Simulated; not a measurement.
# Single-point calculation, with input and output: C₂H₇GaO

C₂H₇GaO, computed with RKS PBE0-D4/def2-TZVPP.

The geometry is a transition state. The geometry comes from this level: PBE0-D4/def2-TZVP.

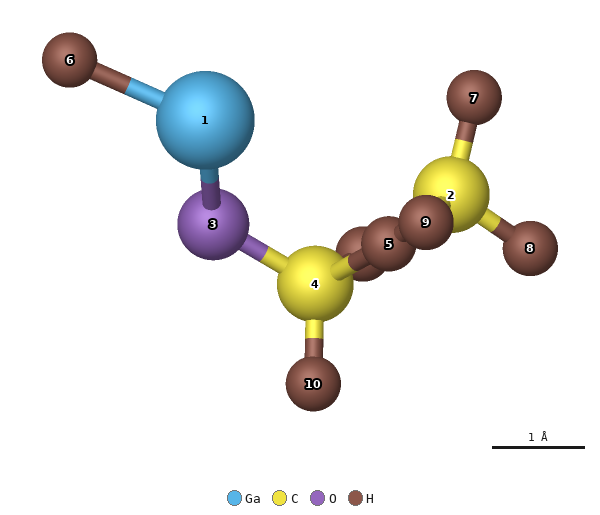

Fig. 1: The input geometry (ball-and-stick view, seen at a tilt; atoms are numbered from 1 in the order of the input). Sticks mark near contacts. Bond lengths as drawn: C–H 1.08 to 1.37 Å, C–O 1.32 Å, Ga–H 1.62 Å and Ga–O 1.85 Å.

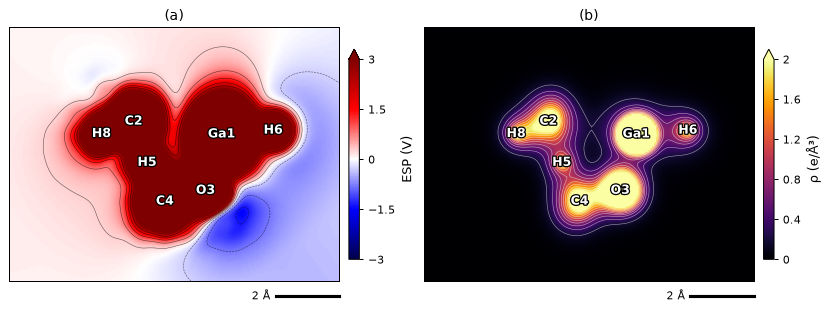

Fig. 2: (a) electrostatic potential; (b) electron density on the plane of atoms O3, Ga1 and H6. The section cuts through Ga, C, O and H sites. C–O (1.32 Å): ρ at the midpoint is about 2.5 e/Å³. Ga–O (1.85 Å): ρ at the midpoint is about 0.76 e/Å³.

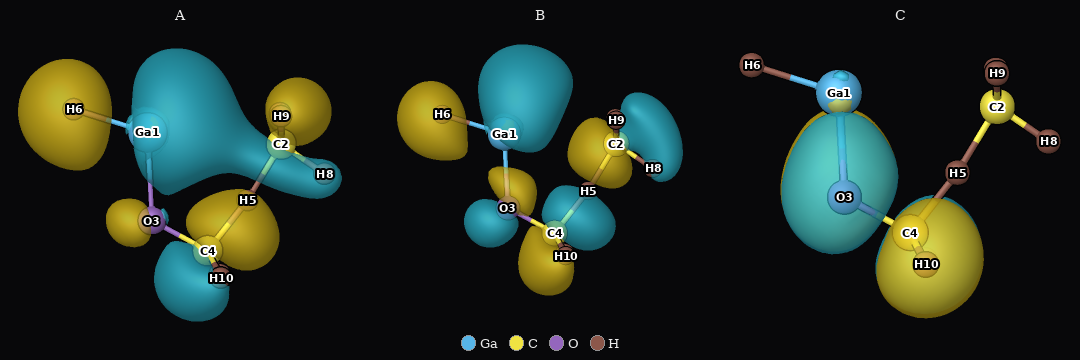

Fig. 3: Three frontier orbitals at ±0.08 Å⁻³ᐟ² (yellow and cyan are the two phases). C is the HOMO−1 (−8.12 eV). A is the HOMO (−5.32 eV). Its weight (Hirshfeld) is mainly on Ga1 (40 %), C4 (20 %), H6 (15 %) and C2 (10 %). B is the LUMO (−2.22 eV). Its weight (Hirshfeld) is mainly on Ga1 (35 %), C2 (20 %), C4 (15 %) and O3 (10 %). The HOMO–LUMO gap is 3.10 eV between the orbital energies.

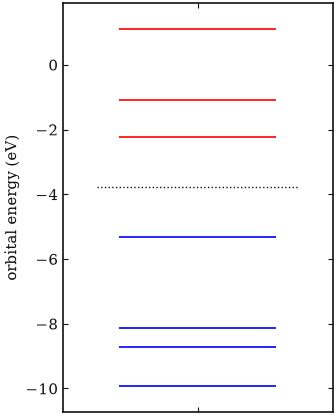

Fig. 4: Orbital energies near the frontier; the dotted line parts filled from empty levels, and levels within 0.02 eV of each other stand side by side. Highest filled −5.32 eV, lowest empty −2.22 eV, 3.10 eV apart.

The input and output of the run follow.

## Input
```yaml
crystal:
  periodic: [false, false, false]
  atoms:
    - {symbol: Ga, position_ang: [-0.590844, -0.562329, 1.686479]}
    - {symbol: C, position_ang: [1.476428, -0.127767, -0.165964]}
    - {symbol: O, position_ang: [-1.621521, 0.097937, 0.297935]}
    - {symbol: C, position_ang: [-1.076791, 0.460740, -0.848854]}
    - {symbol: H, position_ang: [0.216364, 0.192737, -0.585152]}
    - {symbol: H, position_ang: [-1.520798, -0.927195, 2.961096]}
    - {symbol: H, position_ang: [1.938468, 0.487203, 0.598747]}
    - {symbol: H, position_ang: [1.820731, 0.195684, -1.151264]}
    - {symbol: H, position_ang: [1.727777, -1.172769, -0.020979]}
    - {symbol: H, position_ang: [-1.296285, -0.179509, -1.710077]}
    - {symbol: H, position_ang: [-1.073529, 1.535169, -1.061867]}
basis:
  gaussian: {orbitals: def2-TZVPP}
hamiltonian: {xc: pbe0, dispersion: d4}
output: {orbitals: {seedname: orbitals}}
```

Launched with:
```bash
dft run in.yaml --threads 4 --pin off --events-out ev --progress --plain --max-ram 9574MiB
```

## Output
```
Functional definition: PBE0
  name "PBE0"
  cite "Adamo & Barone, J. Chem. Phys. 110, 6158 (1999) doi:10.1063/1.478522"
  cite "Perdew, Burke & Ernzerhof, Phys. Rev. Lett. 77, 3865 (1996) doi:10.1103/PhysRevLett.77.3865"
  parent pbe
  parameter a = 0.25
  parameter kappa = 0.804
  parameter beta = 0.06672455060314922
  exchange = (1 - a)*pbe_x(kappa = kappa, mu = beta*pi^2/3) + a*exact_x
  correlation = pbe_c(beta = beta)
1337 factors; their error is unknown
mean field evaluation 1: about -56582.3650 eV, gradient 8.2e1 eV
mean field evaluation 2: about -56479.8315 eV, gradient 2.0e2 eV
mean field evaluation 4: about -56598.0451 eV, gradient 2.9e1 eV
mean field evaluation 8: about -56599.8543 eV, gradient 2.4e-1 eV
mean field evaluation 16: about -56600.0336 eV, gradient 3.5e-4 eV
mean field -56600.03359065 eV, -2080.0128695757 hartree, gradient 2.5e-5 eV, S^2 0.000000; 0 other end points of the search recorded, 0 dependent functions left out
reference -56600.03362558 eV, -2080.0128708593 hartree; 29, 29 occupied and 210, 210 virtual orbitals, 1337 factors
Total energy: -56600.20152575 eV, -2080.0190410768 hartree
```

## Key numbers

```csv
quantity,value
outcome,converged
total energy,−56600.2015 eV
mean-field energy,−56600.0336 eV
dispersion energy,−0.1679 eV
SCF solution under orbital rotations,stable
HOMO,−5.32 eV
LUMO,−2.22 eV
hardware,"4 threads of Arm Neoverse V1, 23 GiB of memory available, shared host"
wall time,4.3 s (CPU time 14 s)
peak memory,0.58 GiB
```
